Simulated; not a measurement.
**LaCuNi4: parallel and opposed starts**

Wanted: the moments of LaCuNi4 and the energy of each order that was tried.

Program: an electronic-structure code. Level of theory: PBE; plane-wave spin-polarised DFT, collinear, default PAW files, self-consistent single point. Results are calculated unless marked as measured.

**1. The starting structure**

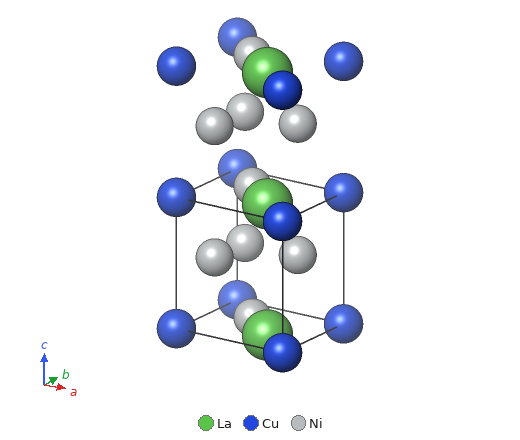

The starting structure, seen slightly off an axis (lanthanum green, copper blue, nickel light grey). 1×1×2 cells are drawn. Some periodic images of atoms are drawn too.

**2. Run 1 (ferro ++++)**

The density is converged from the given moments; the state reached depends on that start.

All moments start parallel, the simplest order.

input.yaml reads:

```yaml
crystal:
  lattice:
    - [4.9923574773, 0.0, 0.0]
    - [-2.4961787386, 4.3235084001, 0.0]
    - [0.0, 0.0, 3.93971824]
  atoms:
    - { symbol: La, position: [0.66666667, 0.33333333, 0.0] }
    - { symbol: Cu, position: [0.0, 0.0, 0.0] }
    - { symbol: Ni, position: [0.33333333, 0.66666667, 0.0], spin: 1.0 }
    - { symbol: Ni, position: [0.66471697, 0.83235848, 0.5], spin: 1.0 }
    - { symbol: Ni, position: [0.16764152, 0.83235848, 0.5], spin: 1.0 }
    - { symbol: Ni, position: [0.16764152, 0.33528303, 0.5], spin: 1.0 }
magnetization:
  spin_polarized: true
kpoints:
  mp_grid: { grid: [8, 8, 8] }
hamiltonian:
  xc: pbe
scf:
  occupations: { method: fermi_dirac, width: 0.15 }
checkpoint:
  write: ground.run
  compress: false
  write_wavefunctions: false
  write_every: 100000
output:
  write_density: true
  write_potential: true
  elf: true
  volumetric_format: npy
```

On the command line:

```console
dft run input.yaml --threads 4 --pin off --max-ram 8192MiB --backend cpu --events-out ev --progress --plain --runs-dir out
```

Numbers of over 12 decimals in the logs are rounded to 6 here.

What it wrote:

```text
band count auto-derived: 67 (N_el = 102.0; filled up to band 51; 64 by the electrons, moments and atoms)
Engine: dft, aarch64-unknown-linux-gnu
Pseudopotentials: kind: paw
Pseudopotential: La, paw, valence charge 11, recommended cutoff 420 eV (normal), La.paw
Pseudopotential: Cu, paw, valence charge 19, recommended cutoff 420 eV (normal), Cu.paw
Pseudopotential: Ni, paw, valence charge 18, recommended cutoff 420 eV (normal), Ni.paw
Functional definition: PBE
  parameter kappa = 0.804
  parameter beta = 0.066725
  exchange = pbe_x(kappa = kappa, mu = beta*pi^2/3)
  correlation = pbe_c(beta = beta)
Crystal: 6 atoms, lattice volume = 85.037 Å³
Basis set: ecut = 420 eV, 1675 PW (Γ)
Bands: 67, of which v1, the nominal top of the filled ones, is band 51 counted from 1 (50 counted from 0)
Symmetry: 12 space group operations
Space group: P-6m2 (ITA 187), of the structure as read, at distance tolerance 4.4e-5 Å
Magnetic group: BNS 187.209 (UNI 1439), of the structure as read, at distance tolerance 4.4e-5 Å
k-points: 50 of 512 (time reversal used)
Non-local potential: La, projectors of the file, l = 0: 3, l = 1: 2, l = 2: 2, l = 3: 3
Non-local potential: Cu, projectors of the file, l = 0: 3, l = 1: 2, l = 2: 3, l = 3: 1
Non-local potential: Ni, projectors of the file, l = 0: 3, l = 1: 2, l = 2: 3, l = 3: 1
PAW form: soft (Blöchl's): semilocal exchange-correlation on the pseudo side does not see the compensation charge
PAW one-centre angular grid: La, 590 points (default); XC on 64 Gauss nodes
PAW one-centre angular grid: Cu, 590 points (default); XC on 64 Gauss nodes
PAW one-centre angular grid: Ni, 590 points (default); XC on 64 Gauss nodes
Initial density: superposition of atomic densities (chi_scale 0.1, normalization cell, long waves kept (reshape's long-wave potential 0.00 eV rms))
Starting moments: Σ|m| = 4 μB on 4 of 6 sites
Initial wavefunctions: pseudopotential atomic-orbital guess
Functional: x = pbe(κ = 0.804, μ = 0.219515), c = pbe(β = 0.066725)
SCF iter   1: F=—  HF=-36244.441012 eV  |F-HF|=—  |Δ(HF+E_count)|=         —  Δρ=3.38e-1 (↑3.38e-1 ↓3.21e-1)  dr2=3.34e2  dr2_m=3.69e0  M=0.973 μB ∫|m|=1.338 μB  β_m=0.30  ethr=3.10e-3  ⟨swp⟩=5.1  Hψ=19985  notcnv=0
Mixer restart at iter 1: flushing history
preconditioner: auto → Kerker (q_TF=auto, 2.812 Å⁻¹)  [metal: Δε(μ)=0.001 eV  Ē_g=5.800 eV  σ=0.150 eV  W_gap=0.00  n_scr=26 (ndim 8)  ℏωp=31.2 eV  f_vac=0.000  D(μ)=11.54/eV (n_scr^D=150)]
spin=Collinear: Kerker preconditioning applied to the charge; magnetization (m = ρ↑ − ρ↓) channel mixes plain (no charge-response kernel on spin).
SCF iter   2: F=—  HF=-36249.872580 eV  |F-HF|=—  |Δ(HF+E_count)|=    5.43e0  Δρ=1.52e-1 (↑1.52e-1 ↓1.48e-1)  dr2=3.71e1  dr2_m=1.04e0  M=1.366 μB ∫|m|=1.737 μB  β_m=0.26  ethr=3.10e-3  ⟨swp⟩=4.2  Hψ=25345  notcnv=0
SCF iter   3: F=—  HF=-36235.466156 eV  |F-HF|=—  |Δ(HF+E_count)|=    1.44e1  Δρ=8.40e-2 (↑8.20e-2 ↓8.40e-2)  dr2=1.02e1  dr2_m=1.02e0  M=1.173 μB ∫|m|=1.535 μB  β_m=0.47  ethr=3.10e-3  ⟨swp⟩=3.2  Hψ=18552  notcnv=0  defer=171
SCF iter   4: F=—  HF=-36234.536820 eV  |F-HF|=—  |Δ(HF+E_count)|=   9.29e-1  Δρ=4.32e-2 (↑1.97e-2 ↓4.32e-2)  dr2=9.81e-1  dr2_m=6.70e-1  M=0.766 μB ∫|m|=1.083 μB  β_m=0.73  ethr=3.10e-3  ⟨swp⟩=3.7  Hψ=17134  notcnv=0  defer=191
SCF iter   5: F=—  HF=-36236.105816 eV  |F-HF|=—  |Δ(HF+E_count)|=    1.57e0  Δρ=2.84e-2 (↑2.79e-2 ↓2.84e-2)  dr2=1.38e0  dr2_m=1.74e-1  M=0.386 μB ∫|m|=0.628 μB  β_m=0.87  ethr=9.62e-4  ⟨swp⟩=3.3  Hψ=13285  notcnv=0  defer=192
SCF iter   6: F=—  HF=-36236.188900 eV  |F-HF|=—  |Δ(HF+E_count)|=   8.31e-2  Δρ=2.43e-2 (↑2.00e-2 ↓2.43e-2)  dr2=1.29e0  dr2_m=5.90e-3  M=0.094 μB ∫|m|=0.197 μB  β_m=0.75  ethr=9.62e-4  ⟨swp⟩=3.8  Hψ=12216  notcnv=0  defer=21
SCF iter   7: F=—  HF=-36235.993414 eV  |F-HF|=—  |Δ(HF+E_count)|=   1.95e-1  Δρ=1.99e-2 (↑1.99e-2 ↓1.93e-2)  dr2=8.62e-1  dr2_m=4.00e-4  M=0.055 μB ∫|m|=0.116 μB  β_m=0.60  ethr=9.62e-4  ⟨swp⟩=2.6  Hψ=12195  notcnv=0  defer=10
SCF iter   8: F=—  HF=-36235.951261 eV  |F-HF|=—  |Δ(HF+E_count)|=   4.22e-2  Δρ=1.01e-2 (↑1.01e-2 ↓9.72e-3)  dr2=2.78e-1  dr2_m=5.06e-4  M=0.056 μB ∫|m|=0.112 μB  β_m=0.80  ethr=8.45e-4  ⟨swp⟩=2.4  Hψ=9727  notcnv=0  defer=1
SCF iter   9: F=—  HF=-36235.965857 eV  |F-HF|=—  |Δ(HF+E_count)|=   1.46e-2  Δρ=7.73e-3 (↑7.48e-3 ↓7.73e-3)  dr2=1.31e-1  dr2_m=9.80e-4  M=0.036 μB ∫|m|=0.071 μB  β_m=0.58  ethr=2.72e-4  ⟨swp⟩=2.1  Hψ=10473  notcnv=0
[...]
SCF iter  11: F=—  HF=-36235.944527 eV  |F-HF|=—  |Δ(HF+E_count)|=   7.21e-4  Δρ=6.16e-4 (↑6.16e-4 ↓2.74e-4)  dr2=3.98e-4  dr2_m=1.19e-4  M=0.018 μB ∫|m|=0.034 μB  β_m=0.86  ethr=3.09e-6  ⟨swp⟩=2.0  Hψ=10790  notcnv=0
SCF iter  12: F=—  HF=-36235.944757 eV  |F-HF|=—  |Δ(HF+E_count)|=   2.30e-4  Δρ=5.10e-4 (↑5.10e-4 ↓3.75e-4)  dr2=5.66e-4  dr2_m=4.44e-6  M=0.004 μB ∫|m|=0.008 μB  β_m=0.93  ethr=3.90e-7  ⟨swp⟩=2.0  Hψ=10693  notcnv=0
SCF iter  13: F=—  HF=-36235.944759 eV  |F-HF|=—  |Δ(HF+E_count)|=   2.48e-6  Δρ=2.08e-4 (↑2.08e-4 ↓1.72e-4)  dr2=1.04e-4  dr2_m=6.42e-7  M=0.002 μB ∫|m|=0.003 μB  β_m=0.96  ethr=3.90e-7  ⟨swp⟩=1.8  Hψ=7999  notcnv=0
SCF iter  14: F=—  HF=-36235.944750 eV  |F-HF|=—  |Δ(HF+E_count)|=   9.04e-6  Δρ=6.78e-5 (↑5.73e-5 ↓6.78e-5)  dr2=9.05e-6  dr2_m=1.13e-7  M=0.001 μB ∫|m|=0.001 μB  β_m=0.98  ethr=1.02e-7  ⟨swp⟩=2.0  Hψ=9113  notcnv=0
SCF iter  15: F=—  HF=-36235.944750 eV  |F-HF|=—  |Δ(HF+E_count)|=   2.91e-7  Δρ=4.03e-5 (↑4.03e-5 ↓3.26e-5)  dr2=3.47e-6  dr2_m=2.84e-8  M=0.000 μB ∫|m|=0.001 μB  β_m=0.99  ethr=8.87e-9  ⟨swp⟩=2.0  Hψ=9139  notcnv=0
SCF iter  16: F=—  HF=-36235.944750 eV  |F-HF|=—  |Δ(HF+E_count)|=   2.02e-7  Δρ=2.29e-5 (↑2.29e-5 ↓2.24e-5)  dr2=1.31e-6  dr2_m=1.64e-10  M=-0.000 μB ∫|m|=0.000 μB  β_m=0.74  ethr=3.41e-9  ⟨swp⟩=2.0  Hψ=9200  notcnv=0
SCF iter  17: F=—  HF=-36235.944750 eV  |F-HF|=—  |Δ(HF+E_count)|=   1.80e-7  Δρ=4.70e-6 (↑4.70e-6 ↓4.53e-6)  dr2=5.97e-8  dr2_m=2.02e-11  M=0.000 μB ∫|m|=0.000 μB  β_m=0.68  ethr=1.28e-9  ⟨swp⟩=2.0  Hψ=8667  notcnv=0
SCF iter  18: F=—  HF=-36235.944750 eV  |F-HF|=—  |Δ(HF+E_count)|=   2.07e-9  Δρ=3.35e-6 (↑3.20e-6 ↓3.35e-6)  dr2=2.37e-8  dr2_m=2.94e-10  M=0.000 μB ∫|m|=0.000 μB  β_m=0.84  ethr=5.85e-11  ⟨swp⟩=2.0  Hψ=10058  notcnv=0
SCF iter  19: F=—  HF=-36235.944750 eV  |F-HF|=—  |Δ(HF+E_count)|=   3.20e-9  Δρ=1.35e-6 (↑1.25e-6 ↓1.35e-6)  dr2=5.55e-9  dr2_m=2.09e-11  M=0.000 μB ∫|m|=0.000 μB  β_m=0.79  ethr=2.33e-11  ⟨swp⟩=2.0  Hψ=9187  notcnv=0
SCF iter  20: F=-36235.944750 eV  HF=-36235.944750 eV  |F-HF|=1.53e-9  |Δ(HF+E_count)|=  1.60e-10  Δρ=8.67e-7 (↑8.53e-7 ↓8.67e-7)  dr2=1.86e-9  dr2_m=4.24e-13  M=0.000 μB ∫|m|=0.000 μB  ethr=5.44e-12  ⟨swp⟩=2.0  Hψ=18034  notcnv=0
SCF 1 converged in 20 iterations: F = -36235.944750 eV  dr2 = 1.86e-9
  greatest PAW one-centre occupation: 1.001 electrons in one spin orbital (limit 2), on the Ni atom at site 2 (counted from 0), in its partial waves of l = 1
WARN: the starting moments were not kept: the SCF closed with an absolute magnetisation of 8.7e-7 μB, where they sum to 4 μB in size (4 sites). That is at most 0.1 of that sum. Measured as dr2_m measures the in/out step, that magnetisation stands 6.2e-14 eV from none, at or under the dr2_threshold of 1.0e-7 eV: it is no larger than a step whose dr2_m would equal this threshold. The system may hold no moment; this SCF [...]
SCF converged after 20 iterations
Magnetization: 0.0000 μB (51.0000 up, 51.0000 down)
Absolute magnetization: 0.0000 μB (∫|ρ↑−ρ↓|, with the PAW one-centre terms)
Spin contamination: 0.0000 ħ² per cell (⟨S²⟩ above its minimum at these occupations)
Per-site moments (μB) at R_I (Å): [(5.213665283348311e-8, 1.188965), (-5.29803535395547e-8, 1.008871), (8.586103145560232e-8, 1.004765), (3.709333225282939e-8, 1.004765), (3.7093332190294885e-8, 1.004765), (3.709333217946005e-8, 1.004765)]
Free energy (F): -36235.944750 eV
Harris-Foulkes:  -36235.944750 eV  (|F-HF|=1.53e-9)
Internal energy: -36235.523941 eV  (E = F + TS)
E sigma→0 (E₀):  -36235.734345 eV
Entropy (-TS):   -0.420809 eV (-70.135 meV/atom)
Fermi energy:    16.352707 eV
--- Per-component energies (eV) ---
  E_band       = -1599.795572
  E_kinetic    = 1630.713927
  E_local      = -21895.383242  (includes V_loc(G=0)·N_el)
  E_nonlocal   = 3028.834720
  E_hartree    = 9480.594800
  E_xc         = -570.385362
  E_vxc        = -703.547923  (∫ρ·V_xc dr)
  E_paw        = -13600.934588  (= ΣΔE_a)
  E_vpaw       = -2621.599552  (= ΣTr[D̂ρ^β])
  E_aug_tail   = 0.002363  (compensation charges beyond the density's cutoff)
  E_ewald      = -14308.966558
  E_smearing   = -0.420809  (= −TS)
  E_closure    = 0.000000  (closes the sum)
  Σ components = -36235.944750   (vs F -36235.944750, Δ=0.00e0)
--- Band table (eV; the first three rows and the last of 100) ---
  k-point 0 ↑: bands = [... 47 lower, 16.2247, 16.2247, 16.4295, 16.4681, 17.6152, 17.6152, 17.6786, 18.2406, ... 12 higher]
  k-point 1 ↑: bands = [... 47 lower, 16.0781, 16.0781, 16.4491, 16.4681, 16.9010, 17.5123, 17.5123, 18.2025, ... 12 higher]
  k-point 2 ↑: bands = [... 47 lower, 15.6725, 15.7389, 15.7389, 16.4683, 16.5666, 17.1864, 17.1864, 17.6021, ... 12 higher]
  k-point 49 ↓: bands = [... 47 lower, 15.3616, 15.5933, 15.8201, 16.1414, 16.6608, 16.7711, 17.4382, 18.3415, ... 12 higher]
```

Elapsed: 44 s, on 4 threads of Arm Neoverse V1, shared host; peak memory 0.74 GiB.

In the SCF lines HF is the Harris–Foulkes energy and dr2 the Hartree energy of the density residual, in eV; the loop may stop once dr2 is under the threshold and the program's other checks hold. Hψ counts applications of the Hamiltonian.

The site moment vanishes on all atoms.

The run ends non-magnetic by the rule used here (no moment over 0.15 μB; the largest is 0.000).

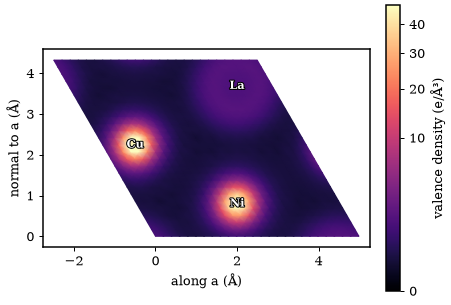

Valence density in the ab plane at fractional z = 0.000, with atoms of La and Cu and Ni within 0.2 Å of it. It is the smooth field of the valence electrons, not physical close to the nuclei. The map starts off the cell's origin, so that atoms lie inside it. The colour scale is stretched toward low values.

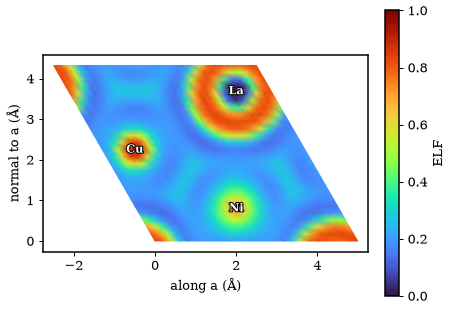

ELF in the ab plane at fractional z = 0.000, with atoms of La and Cu and Ni within 0.2 Å of it. It is the smooth field of the valence electrons, not physical close to the nuclei. The map starts off the cell's origin, so that atoms lie inside it.

**3. Order 2, typed as ferri +−−−**

Opposed moments come next; the k mesh has the same density, so that energies compare.

input.yaml, the sections that differ from step 2:

```yaml
crystal:
  lattice:
    - [4.9923574773, 0.0, 0.0]
    - [-2.4961787386, 4.3235084001, 0.0]
    - [0.0, 0.0, 3.93971824]
  atoms:
    - { symbol: La, position: [0.66666667, 0.33333333, 0.0] }
    - { symbol: Cu, position: [0.0, 0.0, 0.0] }
    - { symbol: Ni, position: [0.33333333, 0.66666667, 0.0], spin: 1.0 }
    - { symbol: Ni, position: [0.66471697, 0.83235848, 0.5], spin: -1.0 }
    - { symbol: Ni, position: [0.16764152, 0.83235848, 0.5], spin: -1.0 }
    - { symbol: Ni, position: [0.16764152, 0.33528303, 0.5], spin: -1.0 }
# magnetization, kpoints, hamiltonian, scf, checkpoint: as in step 2
# output: removed
```

What it wrote:

```text
[...]
Crystal: 6 atoms, lattice volume = 85.037 Å³
Basis set: ecut = 420 eV, 1675 PW (Γ)
Bands: 67, of which v1, the nominal top of the filled ones, is band 51 counted from 1 (50 counted from 0)
[... 1 set-up line as in the run before ...]
[...]
k-points: 50 of 512 (time reversal used)
[...]
Starting moments: Σ|m| = 4 μB on 4 of 6 sites
[...]
SCF iter   1: F=—  HF=-36244.476148 eV  |F-HF|=—  |Δ(HF+E_count)|=         —  Δρ=3.36e-1 (↑3.26e-1 ↓3.36e-1)  dr2=3.33e2  dr2_m=4.20e0  M=-0.552 μB ∫|m|=1.109 μB  β_m=0.30  ethr=3.10e-3  ⟨swp⟩=5.0  Hψ=20199  notcnv=0
[...]
SCF iter  19: F=-36235.944750 eV  HF=-36235.944750 eV  |F-HF|=6.26e-8  |Δ(HF+E_count)|=   1.31e-8  Δρ=4.37e-6 (↑4.25e-6 ↓4.37e-6)  dr2=6.47e-8  dr2_m=7.67e-12  M=-0.000 μB ∫|m|=0.000 μB  ethr=6.61e-11  ⟨swp⟩=1.7  Hψ=17970  notcnv=0
SCF 1 converged in 19 iterations: F = -36235.944750 eV  dr2 = 6.47e-8
[...]
SCF converged after 19 iterations
Magnetization: -0.0000 μB (51.0000 up, 51.0000 down)
Absolute magnetization: 0.0000 μB (∫|ρ↑−ρ↓|, with the PAW one-centre terms)
[...]
Per-site moments (μB) at R_I (Å): [(4.0131842373814034e-7, 1.188965), (-1.7469391220052064e-7, 1.008871), (-1.8758517670681353e-6, 1.004765), (-3.295879985223259e-6, 1.004765), (-3.295879984786298e-6, 1.004765), (-3.2958799843970635e-6, 1.004765)]
Free energy (F): -36235.944750 eV
[...]
Internal energy: -36235.523942 eV  (E = F + TS)
E sigma→0 (E₀):  -36235.734346 eV
Entropy (-TS):   -0.420807 eV (-70.135 meV/atom)
Fermi energy:    16.352711 eV
[...]
--- Band table (eV; the first three rows and the last of 100) ---
  k-point 0 ↑: bands = [... 47 lower, 16.2247, 16.2247, 16.4295, 16.4681, 17.6153, 17.6153, 17.6786, 18.2406, ... 12 higher]
  k-point 1 ↑: bands = [... 47 lower, 16.0781, 16.0781, 16.4491, 16.4682, 16.9010, 17.5123, 17.5123, 18.2025, ... 12 higher]
  k-point 2 ↑: bands = [... 47 lower, 15.6725, 15.7389, 15.7389, 16.4683, 16.5666, 17.1864, 17.1864, 17.6021, ... 12 higher]
  k-point 49 ↓: bands = [... 47 lower, 15.3617, 15.5933, 15.8201, 16.1414, 16.6608, 16.7711, 17.4382, 18.3415, ... 12 higher]
```

It took 1.8 min on 4 threads; peak memory 0.91 GiB; 7.1 min of CPU time.

The site moment vanishes on all atoms.

The run ends non-magnetic by the rule used here (no moment over 0.15 μB; the largest is 0.000).

**4. Summary of results**

| Quantity | Value |
| --- | --- |
| lowest state found | non-magnetic |
| starts that kept a moment | 0 of 2 |

None of the 2 starts keeps a moment, so these runs find no magnetism at this level; orders in larger cells may still exist. The runs' energies spread over under 0.001 meV an atom.

To bear in mind: Only free energies at a smearing of 0.15 eV are compared; with states at the Fermi level the differences shift at zero width. Only 1 distinct collinear end states were compared; further patterns, canted and longer-period orders are not in the ranking. The cell is a computed entry of a database, at its computed volume; whether it is the phase that this substance takes at low temperature was not checked, so the results belong to this structure alone.

[Logs and program files are shortened in this print: banners, set-up blocks, solver, clock and traceback lines can be left out without a mark of their own.]

[Logs are printed without paths, hosts, clocks, repeated set-up lines and the standing remarks that a program may print on its own settings, such as how far it seeks lower states.]

[Hosts, paths, dates, database ids (printed as entryN), source tags and the programs' standing remarks are cut or masked in the printed files.]

[Where a cell is said to come from a database of computed structures, the database is the Materials Project.]
